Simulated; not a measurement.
Geometry relaxation, with input and output: Ga2HN2 (part 1 of 3)

Ga2HN2 (slab, 5 atoms in the cell), computed with DFT PBE, scalar-relativistic, plane waves, PAW, PAW set soft_1, spin-polarised.

The structure derives from a Materials Project entry. The input holds or restrains some coordinates. Forces given for the steps count only the free coordinates.

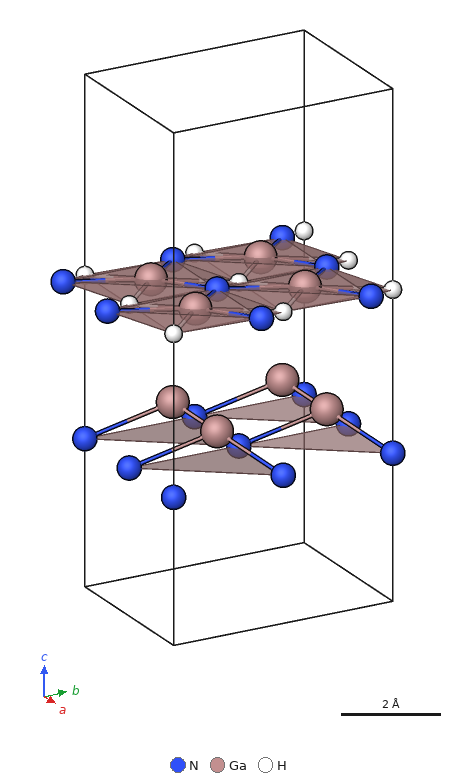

*The input geometry (polyhedral view of the 2 × 2 repeat of the cell, with the vacuum cut short, seen slightly off an axis; polyhedra are completed across the faces of the cell). An atom can appear more than once, as a periodic image.*

## Input
```yaml
crystal:
  lattice:
    - [3.2165072889, 0.0, 0.0]
    - [-1.6082536444, 2.7855770236, 0.0]
    - [0.0, 0.0, 19.1000974262]
  atoms:
    - { symbol: "N", position: [0.0, 0.0, 0.2094230155] }
    - { symbol: Ga, position: [0.3333333333, 0.6666666667, 0.2437980654] }
    - { symbol: "N", position: [0.3333333333, 0.6666666667, 0.3979088303] }
    - { symbol: Ga, position: [0.6666666667, 0.3333333333, 0.3952208477] }
    - { symbol: H, position: [1.0, 1.0, 0.3865522914], spin: 1.0 }
basis:
  ecutwfc: 420
kpoints:
  mp_grid: { grid: [9, 9, 1] }
hamiltonian:
  xc: pbe
  pseudopotentials: { kind: paw, paw: { folder: soft_1 } }
scf:
  occupations: { method: gaussian, width: 0.05 }
output:
  forces: true
  eigenvalues: true
  populations: true
magnetization:
  spin_polarized: true
relax:
  adjacent_minimum: "off"
  f_tol: 0.025
  max_steps: 16
  constraints: [{ sites: [0, 1, 2, 3] }, { sites: [4], fix: xy }]
efield:
  axis: 3
  dipole_correction: true
  ramp_width: 0.04
```

Machine: 1 thread of Arm Neoverse V1, 24 GiB of memory available, shared host.

Command:
```bash
dft run input.yaml --threads 1 --pin off --max-ram 3072MiB --backend cpu --events-out ev --progress --plain --runs-dir out
```

## The program's output
```
Engine: dft, aarch64-unknown-linux-gnu
Pseudopotentials: kind: paw
Pseudopotential: N, paw, valence charge 5, recommended cutoff 420 eV (normal), [file]
Pseudopotential: Ga, paw, valence charge 13, recommended cutoff 420 eV (normal), [file]
Pseudopotential: H, paw, valence charge 1, recommended cutoff 420 eV (normal), [file]
Functional definition: PBE
  parameter kappa = 0.804
  parameter beta = 0.06672455060314922
  exchange = pbe_x(kappa = kappa, mu = beta*pi^2/3)
  correlation = pbe_c(beta = beta)
Crystal: 5 atoms, lattice volume = 171.134 Å³
Basis set: ecut = 420 eV, 3423 PW (Γ), exchange–correlation on 48×48×256 points (8 copies of the dense FFT grid, shifted against one another)
Bands: 24, of which v1, the nominal top of the filled ones, is band 19 counted from 1 (18 counted from 0)
Symmetry: 6 space group operations
k-points: 12 of 81 (time reversal used)
Non-local potential: N, projectors of the file, l = 0: 2, l = 1: 2, l = 2: 1
Non-local potential: Ga, projectors of the file, l = 0: 2, l = 1: 2, l = 2: 3, l = 3: 1
Non-local potential: H, projectors of the file, l = 0: 2, l = 1: 1
PAW form: soft (Blöchl's): semilocal exchange-correlation on the pseudo side does not see the compensation charge
PAW one-centre angular grid: N, 110 points (default); XC on 64 Gauss nodes
PAW one-centre angular grid: Ga, 590 points (default); XC on 64 Gauss nodes
PAW one-centre angular grid: H, 110 points (default); XC on 64 Gauss nodes
Initial density: superposition of atomic densities (neutral atoms: chi_scale 0, normalization atom)
Starting moments: Σ|m| = 1 μB on 1 of 5 sites
Initial wavefunctions: pseudopotential atomic-orbital guess
Functional: x = pbe(κ = 0.804, μ = 0.2195149727645171), c = pbe(β = 0.06672455060314922)
SCF iter   1: F=—  HF=-8350.250104 eV  |F-HF|=—  |Δ(HF+E_count)|=         —  Δρ=4.54e-2 (↑4.54e-2 ↓4.19e-2)  dr2=1.89e1  dr2_m=4.49e-2  M=0.654 μB ∫|m|=0.684 μB  β_m=0.30  ethr=3.10e-3  p=-0.000 e·Å  D=-1.76e-6 V/Å  ΔV_dip=0.00 eV  dr2_dipole=8.27e-1  V_vac-E_F(+/−)=7.31/7.31 eV  ⟨swp⟩=6.8  Hψ=2980  notcnv=0
efield: sawtooth ramp at fractional position 0.7837 (placed from the atoms, in the widest stretch of the axis that holds none; the zero of the levels goes with the place), width 0.0400; the density the first Hamiltonian is built on has a dipole p = -0.000 e·Å; the dipole correction subtracts the counter field D = -1.76e-6 V/Å, which shifts the + side's vacuum level by +0.00 eV against the − side's; the planar-averaged density in the ramp window peaks in size at 2.7e-6 e/Å³
preconditioner: auto → none  [insulator: Δε(μ)=0.161 eV  Ē_g=15.133 eV  σ=0.050 eV  W_gap=0.83  n_scr=12 (ndim 8)  ℏωp=17.3 eV  f_vac=0.619  D(μ)=0.53/eV (n_scr^D=4)  ε∞_Penn≈2.3]
SCF iter   2: F=—  HF=-8348.583115 eV  |F-HF|=—  |Δ(HF+E_count)|=    1.67e0  Δρ=4.08e-2 (↑3.54e-2 ↓4.08e-2)  dr2=4.88e1  dr2_m=1.28e-1  M=0.185 μB ∫|m|=0.344 μB  β_m=0.30  ethr=3.10e-3  p=0.375 e·Å  D=3.97e-1 V/Å  ΔV_dip=-7.58 eV  dr2_dipole=1.24e1  V_vac-E_F(+/−)=2.29/9.87 eV  ⟨swp⟩=4.0  Hψ=1589  notcnv=0  defer=28  κ⁻¹=1.0e0(r=1)
SCF iter   3: F=—  HF=-8347.604184 eV  |F-HF|=—  |Δ(HF+E_count)|=   9.79e-1  Δρ=2.42e-2 (↑2.42e-2 ↓2.31e-2)  dr2=1.96e1  dr2_m=4.68e-2  M=0.343 μB ∫|m|=0.347 μB  β_m=0.30  ethr=3.10e-3  p=-0.086 e·Å  D=-9.14e-2 V/Å  ΔV_dip=1.75 eV  dr2_dipole=5.52e0  V_vac-E_F(+/−)=5.83/4.09 eV  ⟨swp⟩=3.5  Hψ=1435  notcnv=0  defer=30  κ⁻¹=4.7e-2(r=2)
SCF iter   4: F=—  HF=-8346.206925 eV  |F-HF|=—  |Δ(HF+E_count)|=    1.40e0  Δρ=1.16e-2 (↑1.02e-2 ↓1.16e-2)  dr2=1.13e0  dr2_m=1.79e-2  M=0.506 μB ∫|m|=0.511 μB  β_m=0.30  ethr=3.10e-3  p=0.118 e·Å  D=1.24e-1 V/Å  ΔV_dip=-2.37 eV  dr2_dipole=1.47e-1  V_vac-E_F(+/−)=4.28/6.66 eV  ⟨swp⟩=2.8  Hψ=1024  notcnv=0  defer=24  κ⁻¹=2.2e-3(r=3)
SCF iter   5: F=—  HF=-8346.092965 eV  |F-HF|=—  |Δ(HF+E_count)|=   1.14e-1  Δρ=8.09e-3 (↑6.79e-3 ↓8.09e-3)  dr2=3.50e-1  dr2_m=1.21e-2  M=0.498 μB ∫|m|=0.501 μB  β_m=0.30  ethr=3.05e-3  p=0.140 e·Å  D=1.48e-1 V/Å  ΔV_dip=-2.83 eV  dr2_dipole=5.18e-2  V_vac-E_F(+/−)=4.08/6.91 eV  ⟨swp⟩=2.0  Hψ=829  notcnv=0  defer=30  κ⁻¹=1.8e-4(r=4)
SCF iter   6: F=—  HF=-8346.056663 eV  |F-HF|=—  |Δ(HF+E_count)|=   3.63e-2  Δρ=3.87e-3 (↑3.49e-3 ↓3.87e-3)  dr2=7.93e-2  dr2_m=9.96e-3  M=0.440 μB ∫|m|=0.443 μB  β_m=0.30  ethr=9.45e-4  p=0.182 e·Å  D=1.93e-1 V/Å  ΔV_dip=-3.68 eV  dr2_dipole=1.65e-2  V_vac-E_F(+/−)=3.55/7.24 eV  ⟨swp⟩=3.1  Hψ=821  notcnv=0  defer=30  κ⁻¹=5.0e-5(r=5)
SCF iter   7: F=—  HF=-8346.059876 eV  |F-HF|=—  |Δ(HF+E_count)|=   3.21e-3  Δρ=2.94e-3 (↑2.94e-3 ↓2.34e-3)  dr2=1.44e-2  dr2_m=9.29e-3  M=0.386 μB ∫|m|=0.392 μB  β_m=0.30  ethr=2.14e-4  p=0.171 e·Å  D=1.81e-1 V/Å  ΔV_dip=-3.46 eV  dr2_dipole=2.44e-3  V_vac-E_F(+/−)=3.54/7.00 eV  ⟨swp⟩=2.0  Hψ=866  notcnv=0  defer=30  κ⁻¹=5.5e-6(r=6)
SCF iter   8: F=—  HF=-8346.066312 eV  |F-HF|=—  |Δ(HF+E_count)|=   6.44e-3  Δρ=2.38e-3 (↑2.07e-3 ↓2.38e-3)  dr2=1.22e-2  dr2_m=7.24e-3  M=0.355 μB ∫|m|=0.362 μB  β_m=0.30  ethr=3.90e-5  p=0.173 e·Å  D=1.83e-1 V/Å  ΔV_dip=-3.49 eV  dr2_dipole=2.98e-3  V_vac-E_F(+/−)=3.53/7.02 eV  ⟨swp⟩=1.9  Hψ=652  notcnv=0  defer=30  κ⁻¹=5.2e-6(r=7)
SCF iter   9: F=—  HF=-8346.072131 eV  |F-HF|=—  |Δ(HF+E_count)|=   5.82e-3  Δρ=2.70e-3 (↑2.70e-3 ↓2.35e-3)  dr2=3.05e-3  dr2_m=9.77e-3  M=0.281 μB ∫|m|=0.294 μB  β_m=0.30  ethr=3.28e-5  p=0.170 e·Å  D=1.80e-1 V/Å  ΔV_dip=-3.44 eV  dr2_dipole=6.66e-4  V_vac-E_F(+/−)=3.53/6.97 eV  ⟨swp⟩=1.3  Hψ=566  notcnv=0  defer=30  κ⁻¹=4.6e-7(r=8)
SCF iter  10: F=—  HF=-8346.078886 eV  |F-HF|=—  |Δ(HF+E_count)|=   6.75e-3  Δρ=2.47e-3 (↑2.47e-3 ↓2.24e-3)  dr2=2.35e-3  dr2_m=8.61e-3  M=0.246 μB ∫|m|=0.260 μB  β_m=0.30  ethr=8.24e-6  p=0.171 e·Å  D=1.81e-1 V/Å  ΔV_dip=-3.45 eV  dr2_dipole=5.38e-4  V_vac-E_F(+/−)=3.52/6.97 eV  ⟨swp⟩=2.0  Hψ=736  notcnv=0  defer=30  κ⁻¹=2.6e-7(r=8)
SCF iter  11: F=—  HF=-8346.084074 eV  |F-HF|=—  |Δ(HF+E_count)|=   5.19e-3  Δρ=1.88e-3 (↑1.88e-3 ↓1.75e-3)  dr2=1.01e-3  dr2_m=5.13e-3  M=0.244 μB ∫|m|=0.255 μB  β_m=0.30  ethr=6.34e-6  p=0.172 e·Å  D=1.82e-1 V/Å  ΔV_dip=-3.47 eV  dr2_dipole=2.35e-4  V_vac-E_F(+/−)=3.50/6.96 eV  ⟨swp⟩=2.0  Hψ=718  notcnv=0  defer=30  κ⁻¹=4.7e-7(r=8)
SCF iter  12: F=—  HF=-8346.087159 eV  |F-HF|=—  |Δ(HF+E_count)|=   3.08e-3  Δρ=1.35e-3 (↑1.31e-3 ↓1.35e-3)  dr2=1.31e-4  dr2_m=2.76e-3  M=0.249 μB ∫|m|=0.257 μB  β_m=0.30  ethr=2.73e-6  p=0.173 e·Å  D=1.83e-1 V/Å  ΔV_dip=-3.49 eV  dr2_dipole=2.82e-5  V_vac-E_F(+/−)=3.48/6.97 eV  ⟨swp⟩=2.1  Hψ=776  notcnv=0  defer=30  κ⁻¹=3.3e-6(r=8)
SCF iter  13: F=—  HF=-8346.088943 eV  |F-HF|=—  |Δ(HF+E_count)|=   1.78e-3  Δρ=1.09e-3 (↑1.09e-3 ↓1.05e-3)  dr2=5.82e-5  dr2_m=1.80e-3  M=0.245 μB ∫|m|=0.252 μB  β_m=0.30  ethr=3.54e-7  p=0.173 e·Å  D=1.83e-1 V/Å  ΔV_dip=-3.49 eV  dr2_dipole=1.33e-5  V_vac-E_F(+/−)=3.47/6.96 eV  ⟨swp⟩=2.5  Hψ=1018  notcnv=0  defer=30  κ⁻¹=5.2e-6(r=8)
SCF iter  14: F=—  HF=-8346.090090 eV  |F-HF|=—  |Δ(HF+E_count)|=   1.15e-3  Δρ=9.29e-4 (↑9.29e-4 ↓8.23e-4)  dr2=5.84e-4  dr2_m=1.19e-3  M=0.242 μB ∫|m|=0.248 μB  β_m=1.20  ethr=1.57e-7  p=0.173 e·Å  D=1.83e-1 V/Å  ΔV_dip=-3.49 eV  dr2_dipole=1.45e-4  V_vac-E_F(+/−)=3.46/6.95 eV  ⟨swp⟩=2.5  Hψ=931  notcnv=0  defer=30
Mixer restart at iter 14: flushing history
spin-set hold released at iteration 14 (site moments contracting): the magnetisation degrees of freedom join the quasi-Newton model from the next iteration; the mixer history was flushed
SCF iter  15: F=—  HF=-8346.092256 eV  |F-HF|=—  |Δ(HF+E_count)|=   2.17e-3  Δρ=7.77e-4 (↑7.77e-4 ↓5.99e-4)  dr2=1.61e-2  dr2_m=1.37e-4  M=0.260 μB ∫|m|=0.263 μB  β_m=1.20  ethr=1.57e-7  p=0.178 e·Å  D=1.88e-1 V/Å  ΔV_dip=-3.59 eV  dr2_dipole=4.28e-3  V_vac-E_F(+/−)=3.40/6.99 eV  ⟨swp⟩=3.1  Hψ=1224  notcnv=0  defer=30  κ⁻¹=1.0e0(r=1)
density mixer auto → broyden: no gap read (density of states about μ 0.59 of a free-electron gas's, 12 screened modes)
SCF iter  16: F=—  HF=-8346.091928 eV  |F-HF|=—  |Δ(HF+E_count)|=   3.28e-4  Δρ=4.01e-4 (↑4.01e-4 ↓2.71e-4)  dr2=3.37e-3  dr2_m=5.40e-5  M=0.236 μB ∫|m|=0.238 μB  β_m=1.20  ethr=1.57e-7  p=0.173 e·Å  D=1.83e-1 V/Å  ΔV_dip=-3.49 eV  dr2_dipole=8.53e-4  V_vac-E_F(+/−)=3.42/6.91 eV  ⟨swp⟩=2.6  Hψ=1138  notcnv=0  defer=30  κ⁻¹=7.1e-3(r=2)
SCF iter  17: F=—  HF=-8346.091775 eV  |F-HF|=—  |Δ(HF+E_count)|=   1.53e-4  Δρ=1.73e-4 (↑1.73e-4 ↓1.10e-4)  dr2=4.70e-4  dr2_m=8.72e-6  M=0.239 μB ∫|m|=0.242 μB  β_m=1.20  ethr=1.57e-7  p=0.174 e·Å  D=1.84e-1 V/Å  ΔV_dip=-3.52 eV  dr2_dipole=1.08e-4  V_vac-E_F(+/−)=3.42/6.94 eV  ⟨swp⟩=2.1  Hψ=962  notcnv=0  defer=30  κ⁻¹=2.9e-4(r=3)
SCF iter  18: F=—  HF=-8346.091786 eV  |F-HF|=—  |Δ(HF+E_count)|=   1.10e-5  Δρ=7.20e-5 (↑7.20e-5 ↓5.86e-5)  dr2=5.75e-5  dr2_m=5.87e-7  M=0.241 μB ∫|m|=0.244 μB  β_m=1.20  ethr=1.57e-7  p=0.175 e·Å  D=1.85e-1 V/Å  ΔV_dip=-3.53 eV  dr2_dipole=1.10e-5  V_vac-E_F(+/−)=3.41/6.94 eV  ⟨swp⟩=1.2  Hψ=551  notcnv=0  defer=30  κ⁻¹=4.6e-5(r=4)
SCF iter  19: F=—  HF=-8346.091828 eV  |F-HF|=—  |Δ(HF+E_count)|=   4.20e-5  Δρ=3.19e-5 (↑3.19e-5 ↓2.46e-5)  dr2=2.14e-5  dr2_m=2.23e-7  M=0.243 μB ∫|m|=0.246 μB  β_m=1.20  ethr=1.55e-7  p=0.175 e·Å  D=1.85e-1 V/Å  ΔV_dip=-3.53 eV  dr2_dipole=4.97e-6  V_vac-E_F(+/−)=3.41/6.95 eV  ⟨swp⟩=1.5  Hψ=562  notcnv=0  defer=30  κ⁻¹=7.4e-6(r=5)
SCF iter  20: F=-8346.091837 eV  HF=-8346.091833 eV  |F-HF|=3.97e-6  |Δ(HF+E_count)|=   4.46e-6  Δρ=1.02e-5 (↑1.02e-5 ↓9.75e-6)  dr2=2.67e-7  dr2_m=4.49e-9  M=0.242 μB ∫|m|=0.245 μB  ethr=4.22e-8  p=0.175 e·Å  D=1.85e-1 V/Å  ΔV_dip=-3.53 eV  dr2_dipole=2.78e-8  V_vac-E_F(+/−)=3.41/6.94 eV  ⟨swp⟩=13.2  Hψ=2747  notcnv=0
SCF 1 converged in 20 iterations: F = -8346.091837 eV  dr2 = 2.67e-7
  greatest PAW one-centre occupation: 0.995 electrons in one spin orbital (limit 2), on the Ga atom at site 1 (counted from 0), in its partial waves of l = 2
relax step   1: F+E_penalty+E_count = -8346.09183666 eV  Δ(F+E_penalty+E_count) = +0.000e0 eV  max|allowed force component| = 2.367e-1 eV/Å  Δτ_max = 0.0000 Å  (20 SCF iters, dr2 threshold 1.56e-5 eV, accepted)
Initial density: handed on by an earlier stage of this run
Starting moments: Σ|m| = 1 μB on 1 of 5 sites; this step starts from the density that it was given
Initial wavefunctions: those handed on with the density
iter 1 solved again at ethr=5.57e-5 eV; its pass at ethr=3.10e-3 eV (dr2=2.06e-2 eV) is discarded
```

The PBE relaxation behind this (5 atoms in its input) took 2.7 min on one thread of Arm Neoverse V1. The machine was shared with other jobs. The program was a development build.
